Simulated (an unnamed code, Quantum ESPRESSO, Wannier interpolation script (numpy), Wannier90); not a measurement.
# Co3Sn2S2: anomalous Hall and Nernst conductivities from Wannier functions, part 2 of 3

How large a transverse current does the Berry curvature of Co3Sn2S2 drive, and how does it follow the filling?

Quantum ESPRESSO and Wannier90; PBE, plane waves, spinors with spin–orbit coupling; Wannier interpolation.

So far. Step 2 (The state with spin–orbit coupling): The largest moment ends at 0.34 μB, far under the largest typed one.

## Step 6: Wannier90

Level of this step: PBE plane-wave DFT on spinors with spin-orbit coupling, PseudoDojo norm-conserving fully relativistic potentials; Wannier functions (Wannier90).

The subspace is chosen for smoothness across the zone with the frozen states kept; with no localisation steps the functions are the projections of the trial orbitals on that subspace.

w.win

```
num_wann = 86
num_bands = 174
exclude_bands = 1-44
dis_win_max = 45.21
dis_froz_max = 16.41
dis_num_iter = 40
dis_conv_tol = 1e-7
dis_mix_ratio = 0.8
num_iter = 0
conv_tol = 1e-6
conv_window = 4
num_print_cycles = 50
guiding_centres = true
spinors = true
spn_formatted = true
write_u_matrices = true
begin projections
f=0.000000,0.000000,0.500000:s;p;d
f=0.500000,0.000000,0.000000:s;p;d
f=0.000000,0.500000,0.000000:s;p;d
f=0.500000,0.500000,0.500000:s;p
f=0.000000,0.000000,0.000000:s;p
f=0.283000,0.283000,0.283000:s;p
f=0.717000,0.717000,0.717000:s;p
end projections
begin unit_cell_cart
ang
 2.67869500 1.54654528 4.37580000
 -2.67869500 1.54654528 4.37580000
 0.00000000 -3.09309056 4.37580000
end unit_cell_cart
begin atoms_frac
Co 0.00000000 0.00000000 0.50000000
Co 0.50000000 0.00000000 0.00000000
Co 0.00000000 0.50000000 0.00000000
Sn 0.50000000 0.50000000 0.50000000
Sn 0.00000000 0.00000000 0.00000000
S 0.28300000 0.28300000 0.28300000
S 0.71700000 0.71700000 0.71700000
end atoms_frac
mp_grid = 3 3 3
begin kpoints
 0.0000000000 0.0000000000 0.0000000000
 0.0000000000 0.0000000000 0.3333333333
 0.0000000000 0.0000000000 0.6666666667
 ... (the rest of the uniform mesh)
end kpoints
```

Launch:

```console
> OMP_NUM_THREADS=1 mpirun -n 16 wannier90.x w > wannier90.out
```

Output:

```text
[excerpt: banners, tables of k-points and intermediate centres left out]
                                    SYSTEM
                                    ------
                              Lattice Vectors (Ang)
                    a_1     2.678695   1.546545   4.375800
                    a_2    -2.678695   1.546545   4.375800
                    a_3     0.000000  -3.093091   4.375800
                   Unit Cell Volume:     108.76637  (Ang^3)
                        Reciprocal-Space Vectors (Ang^-1)
                    b_1     1.172807   0.677121   0.478631
                    b_2    -1.172807   0.677121   0.478631
                    b_3     0.000000  -1.354241   0.478631
 *----------------------------------------------------------------------------*
 |   Site       Fractional Coordinate          Cartesian Coordinate (Ang)     |
 +----------------------------------------------------------------------------+
 | co   1  -0.00000  -0.00000   0.50000   |    0.00000  -1.54655   2.18790    |
 | co   2   0.50000  -0.00000  -0.00000   |    1.33935   0.77327   2.18790    |
 | co   3  -0.00000   0.50000  -0.00000   |   -1.33935   0.77327   2.18790    |
 | sn   1   0.50000   0.50000   0.50000   |    0.00000   0.00000   6.56370    |
 | sn   2   0.00000   0.00000   0.00000   |    0.00000   0.00000   0.00000    |
[... cut ...]
  WF centre and spread   68  (  0.000000, -0.000000, -0.000000 )     1.95052189
  WF centre and spread   69  ( -0.000000,  0.000000,  0.000000 )     1.94618345
  WF centre and spread   70  ( -0.000000,  0.000000, -0.000000 )     1.95052191
  WF centre and spread   71  (  0.000000,  0.000000,  3.683204 )     0.97062767
  WF centre and spread   72  ( -0.000000,  0.000000,  3.683460 )     0.97043552
  WF centre and spread   73  (  0.000000,  0.000000,  3.827320 )     1.10088324
  WF centre and spread   74  ( -0.000000,  0.000000,  3.827973 )     1.09715069
  WF centre and spread   75  ( -0.000000, -0.066172,  3.861959 )     1.20207468
  WF centre and spread   76  (  0.000000, -0.065973,  3.862541 )     1.20374450
  WF centre and spread   77  (  0.000000,  0.067779,  3.861952 )     1.20207632
  WF centre and spread   78  ( -0.000000,  0.067576,  3.862534 )     1.20374610
  WF centre and spread   79  ( -0.000000,  0.000000,  9.444196 )     0.97062765
  WF centre and spread   80  ( -0.000000,  0.000000,  9.443940 )     0.97043551
  WF centre and spread   81  ( -0.000000,  0.000000,  9.300080 )     1.10088323
  WF centre and spread   82  ( -0.000000,  0.000000,  9.299427 )     1.09715068
  WF centre and spread   83  ( -0.000000,  0.066172,  9.265441 )     1.20207466
  WF centre and spread   84  ( -0.000000,  0.065973,  9.264859 )     1.20374448
  WF centre and spread   85  (  0.000000, -0.067779,  9.265448 )     1.20207630
  WF centre and spread   86  ( -0.000000, -0.067576,  9.264866 )     1.20374609
  Sum of centres and spreads ( -0.000000,  0.000000,275.675400 )   117.65560431
         Spreads (Ang^2)       Omega I      =    67.505604997
        ================       Omega D      =     0.000934914
                               Omega OD     =    50.149064708
    Final Spread (Ang^2)       Omega Total  =   117.655604618
 Writing checkpoint file w.chk... done
 *---------------------------------------------------------------------------*
 |                               PLOTTING                                    |
 *---------------------------------------------------------------------------*
 *===========================================================================*
 *===========================================================================*
 All done: wannier90 exiting
```

Hardware: 16 MPI ranks of Arm Neoverse N1, shared host.

Wannier90's subspace iteration was stopped at its cap, which is common practice; the check of the interpolation is the first test of the model.

Numbers from this step:

```
gauge-invariant spread : 67.51 Å²
diagonal spread        : 9.35e-4 Å²
off-diagonal spread    : 50.15 Å²
total spread           : 117.7 Å²
```

## Step 7: Check of the interpolation

Before any sum the model is held against the path.

w.win

```
(the same file with)
geninterp = true
```

Launch:

```console
> OMP_NUM_THREADS=1 postw90.x w > geninterp.out
```

Output:

```text
[excerpt: banners, tables of k-points and intermediate centres left out]
                                    SYSTEM
                                    ------
                              Lattice Vectors (Ang)
                    a_1     2.678695   1.546545   4.375800
                    a_2    -2.678695   1.546545   4.375800
                    a_3     0.000000  -3.093091   4.375800
                   Unit Cell Volume:     108.76637  (Ang^3)
                        Reciprocal-Space Vectors (Ang^-1)
                    b_1     1.172807   0.677121   0.478631
                    b_2    -1.172807   0.677121   0.478631
                    b_3     0.000000  -1.354241   0.478631
 *----------------------------------------------------------------------------*
 |   Site       Fractional Coordinate          Cartesian Coordinate (Ang)     |
 +----------------------------------------------------------------------------+
 | co   1  -0.00000  -0.00000   0.50000   |    0.00000  -1.54655   2.18790    |
 | co   2   0.50000  -0.00000  -0.00000   |    1.33935   0.77327   2.18790    |
 | co   3  -0.00000   0.50000  -0.00000   |   -1.33935   0.77327   2.18790    |
 | sn   1   0.50000   0.50000   0.50000   |    0.00000   0.00000   6.56370    |
 | sn   2   0.00000   0.00000   0.00000   |    0.00000   0.00000   0.00000    |
 | s    1   0.28300   0.28300   0.28300   |    0.00000  -0.00000   3.71505    |
 | s    2   0.71700   0.71700   0.71700   |    0.00000  -0.00000   9.41235    |
 *----------------------------------------------------------------------------*
 *-------------------------------- POSTW90 -----------------------------------*
 |  Number of Wannier Functions               :                86             |
 |  Number of electrons per state             :                 1             |
[... cut ...]
 *----------------------------------------------------------------------------*
 *----------------------------------------------------------------------------*
 *------------------------Generic Band Interpolation--------------------------*
 |  Compute Properties at given k-points      :                 T             |
 |  Calculate band gradients                  :                 F             |
 |  Write data into a single file             :                 T             |
 *----------------------------------------------------------------------------*
 *---------------------------------- K-MESH ----------------------------------*
 +----------------------------------------------------------------------------+
 |                    Distance to Nearest-Neighbour Shells                    |
 |                    ------------------------------------                    |
 |          Shell             Distance (Ang^-1)          Multiplicity         |
 |          -----             -----------------          ------------         |
 +----------------------------------------------------------------------------+
 | The b-vectors are chosen automatically                                     |
 | The following shells are used:                       1,  2                 |
 +----------------------------------------------------------------------------+
 |                        Shell   # Nearest-Neighbours                        |
 |                        -----   --------------------                        |
 |                          1               2                                 |
 |                          2               6                                 |
 +----------------------------------------------------------------------------+
 | Completeness relation is fully satisfied [Eq. (B1), PRB 56, 12847 (1997)]  |
 +----------------------------------------------------------------------------+
 |                  b_k Vectors (Ang^-1) and Weights (Ang^2)                  |
 |                  ----------------------------------------                  |
 |            No.         b_k(x)      b_k(y)      b_k(z)        w_b           |
 |            ---        --------------------------------     --------        |
 +----------------------------------------------------------------------------+
 |                           b_k Directions (Ang^-1)                          |
 |                           -----------------------                          |
 |            No.           x           y           z                         |
 |            ---        --------------------------------                     |
 +----------------------------------------------------------------------------+
 Reading restart information from file w.chk :
 written on   at 22:04:13 ... done
 *---------------------------------------------------------------------------*
 |                      Generic Band Interpolation routines                  |
 *---------------------------------------------------------------------------*
 |                                All done.                                  |
 *---------------------------------------------------------------------------*
 *===========================================================================*
 *===========================================================================*
 All done: postw90 exiting
[key lines of the parts left out:]
|  Fermi energy (eV)                         :             0.000             |
```

Hardware: 1 MPI rank.

Wannier model against the run's bands. The electronic bands at the labelled points (eV, zero at the Fermi level; # counts the bands kept):

| point | #36 | #37 | #38 | #39 | #40 | #41 | #42 | #43 |
| --- | --- | --- | --- | --- | --- | --- | --- | --- |
| Γ | -0.73 | -0.68 | -0.66 | -0.37 | -0.04 | -0.02 | 0.13 | 0.28 |
| T | -0.47 | -0.36 | -0.26 | -0.22 | 0.11 | 0.16 | 0.29 | 0.59 |
| H2 | -0.73 | -0.69 | -0.47 | -0.10 | 0.03 | 0.29 | 0.42 | 1.67 |
| H0 | -0.73 | -0.69 | -0.47 | -0.10 | 0.03 | 0.28 | 0.42 | 1.66 |
| L | -0.68 | -0.42 | -0.26 | 0.05 | 0.13 | 0.24 | 0.42 | 0.61 |
| Γ | -0.73 | -0.68 | -0.66 | -0.37 | -0.04 | -0.02 | 0.13 | 0.28 |

The same for DFT:

| point | #36 | #37 | #38 | #39 | #40 | #41 | #42 | #43 |
| --- | --- | --- | --- | --- | --- | --- | --- | --- |
| Γ | -0.73 | -0.68 | -0.66 | -0.37 | -0.04 | -0.02 | 0.13 | 0.28 |
| T | -0.49 | -0.36 | -0.28 | -0.24 | 0.14 | 0.20 | 0.29 | 0.63 |
| H2 | -0.72 | -0.68 | -0.47 | -0.10 | 0.07 | 0.28 | 0.46 | 1.55 |
| H0 | -0.72 | -0.68 | -0.47 | -0.10 | 0.07 | 0.28 | 0.46 | 1.55 |
| L | -0.68 | -0.44 | -0.29 | 0.01 | 0.14 | 0.22 | 0.42 | 0.61 |
| Γ | -0.73 | -0.68 | -0.66 | -0.37 | -0.04 | -0.02 | 0.13 | 0.28 |

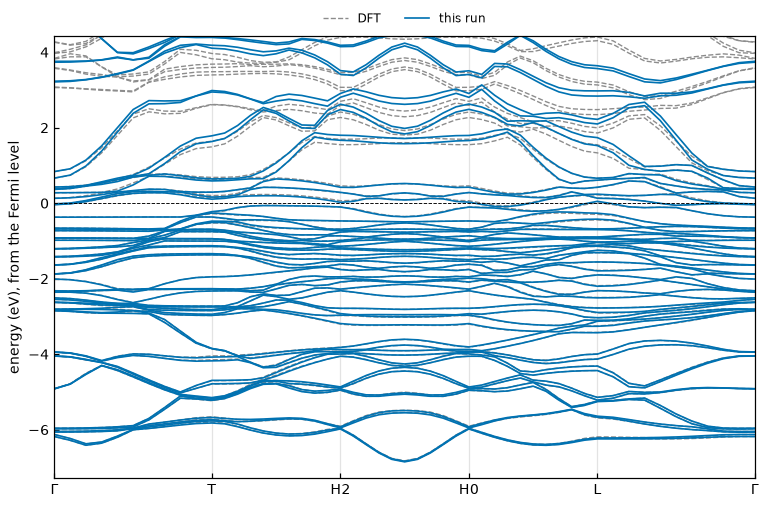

Electronic bands along the path; dashed: DFT.

Numbers from this step:

```yaml
miss_along_the_path_near_the_fermi_energy_r_m_s: 0.016 eV
miss_along_the_path_near_the_fermi_energy_largest: 0.1936 eV
```

## Step 8: Hall conductivity by postw90

postw90 sums the same curvature point by point at zero temperature, here on a coarse mesh as a check of size and sign.

w.win

```
(the same file with)
berry = true
berry_task = ahc
berry_kmesh = 21 21 21
fermi_energy_min = 13.4122
fermi_energy_max = 15.4122
fermi_energy_step = 0.1
```

Launch:

```console
> OMP_NUM_THREADS=1 mpirun -n 16 postw90.x w > ahc.out
```

Output:

```text
[excerpt: banners, tables of k-points and intermediate centres left out]
                                    SYSTEM
                                    ------
                              Lattice Vectors (Ang)
                    a_1     2.678695   1.546545   4.375800
                    a_2    -2.678695   1.546545   4.375800
                    a_3     0.000000  -3.093091   4.375800
                   Unit Cell Volume:     108.76637  (Ang^3)
                        Reciprocal-Space Vectors (Ang^-1)
                    b_1     1.172807   0.677121   0.478631
                    b_2    -1.172807   0.677121   0.478631
                    b_3     0.000000  -1.354241   0.478631
 *----------------------------------------------------------------------------*
 |   Site       Fractional Coordinate          Cartesian Coordinate (Ang)     |
 +----------------------------------------------------------------------------+
 | co   1  -0.00000  -0.00000   0.50000   |    0.00000  -1.54655   2.18790    |
 | co   2   0.50000  -0.00000  -0.00000   |    1.33935   0.77327   2.18790    |
 | co   3  -0.00000   0.50000  -0.00000   |   -1.33935   0.77327   2.18790    |
 | sn   1   0.50000   0.50000   0.50000   |    0.00000   0.00000   6.56370    |
 | sn   2   0.00000   0.00000   0.00000   |    0.00000   0.00000   0.00000    |
 | s    1   0.28300   0.28300   0.28300   |    0.00000  -0.00000   3.71505    |
 | s    2   0.71700   0.71700   0.71700   |    0.00000  -0.00000   9.41235    |
 *----------------------------------------------------------------------------*
 *-------------------------------- POSTW90 -----------------------------------*
 |  Number of Wannier Functions               :                86             |
 |  Number of electrons per state             :                 1             |
[... cut ...]
 ==========    -0.0000   -13.6445 -1135.7244
 Fermi energy (ev):   14.4122
  Points triggering refinement:  146( 1.58%)
 AHC (S/cm)       x          y          z
 ==========    -0.0000   -16.3175  -924.3671
 Fermi energy (ev):   14.5122
  Points triggering refinement:   70( 0.76%)
 AHC (S/cm)       x          y          z
 ==========    -0.0000    38.8179  -610.0784
 Fermi energy (ev):   14.6122
  Points triggering refinement:   46( 0.50%)
 AHC (S/cm)       x          y          z
 ==========    -0.0000   -16.9182  -194.5493
 Fermi energy (ev):   14.7122
  Points triggering refinement:  230( 2.48%)
 AHC (S/cm)       x          y          z
 ==========    -0.0000   -32.3603   226.7088
 Fermi energy (ev):   14.8122
  Points triggering refinement:  146( 1.58%)
 AHC (S/cm)       x          y          z
 ==========    -0.0000     9.9280   104.2024
 Fermi energy (ev):   14.9122
  Points triggering refinement:   70( 0.76%)
 AHC (S/cm)       x          y          z
 ==========     0.0000     5.2829   187.1903
 Fermi energy (ev):   15.0122
  Points triggering refinement:   56( 0.60%)
 AHC (S/cm)       x          y          z
 ==========    -0.0000   -10.2134   481.5058
 Fermi energy (ev):   15.1122
  Points triggering refinement:  148( 1.60%)
 AHC (S/cm)       x          y          z
 ==========    -0.0000    22.3640   147.1658
 Fermi energy (ev):   15.2122
  Points triggering refinement:   32( 0.35%)
 AHC (S/cm)       x          y          z
 ==========     0.0000    55.3891   163.1233
 Fermi energy (ev):   15.3122
  Points triggering refinement:   36( 0.39%)
 AHC (S/cm)       x          y          z
 ==========     0.0000  -110.4773    16.3521
 Fermi energy (ev):   15.4122
  Points triggering refinement:   48( 0.52%)
 AHC (S/cm)       x          y          z
 ==========     0.0000    53.9057    87.8519
 *===========================================================================*
 *===========================================================================*
 All done: postw90 exiting
```

T = 0 K, mesh [21, 21, 21]. Anomalous Hall conductivity against shift of the Fermi energy, zero at the Fermi energy typed for the model:

| shift of the Fermi energy (eV) | zx (S/cm) | xy (S/cm) |
| --- | --- | --- |
| -1.000 | 33.9 | -32.9 |
| -0.900 | 21.2 | 70.7 |
| -0.800 | 22.5 | -720 |
| -0.700 | 13.1 | -47.4 |
| -0.600 | 4.6 | -1667 |
| -0.500 | -1.7 | 613 |
| -0.400 | 0.3 | 132 |
| -0.300 | -0.1 | -188 |
| -0.200 | -0.8 | -304 |
| -0.100 | -13.6 | -1136 |
| 0.000 | -16.3 | -924 |
| 0.100 | 38.8 | -610 |
| 0.200 | -16.9 | -194 |
| 0.300 | -32.4 | 227 |
| 0.400 | 9.9 | 104 |
| 0.500 | 5.3 | 187 |
| 0.600 | -10.2 | 482 |
| 0.700 | 22.4 | 147 |
| 0.800 | 55.4 | 163 |
| 0.900 | -110 | 16.4 |
| 1.000 | 53.9 | 87.9 |

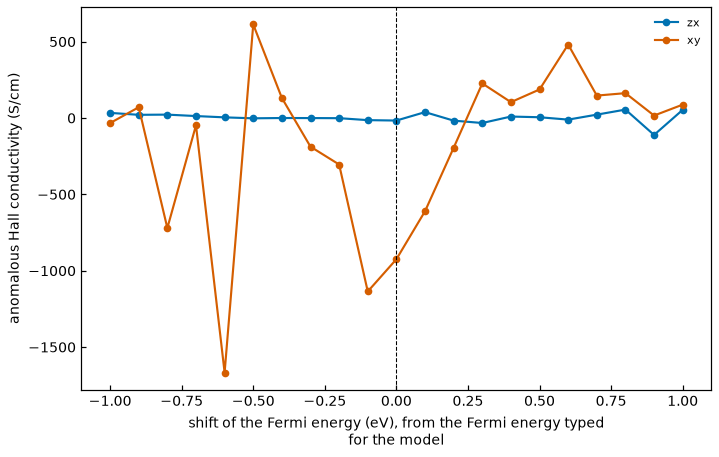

Anomalous Hall conductivity against shift of the Fermi energy.

The scan is centred on the Fermi energy typed for the model. At zero temperature and on this coarse mesh it is a rough check: at zero shift it gives (0, -16, -924) S/cm, and the dense sum at 300 K, made further on, gives (0, 0, -969).

(Part 2 of 3 ends here.)

[Logs and program files are shortened in this print: banners, set-up blocks, solver, clock and traceback lines can be left out without a mark of their own.]

[Logs are printed without paths, hosts, clocks, repeated set-up lines and the standing remarks that a program may print on its own settings, such as how far it seeks lower states.]

[Hosts, paths, dates, database ids (printed as entryN), source tags and the programs' standing remarks are cut or masked in the printed files.]

[Where a cell is said to come from a database of computed structures, the database is the Materials Project.]

[Lattice constants of own cells that a recipe calls measured were typed without a cited source.]

[This study's Quantum ESPRESSO runs used version 7.5.]
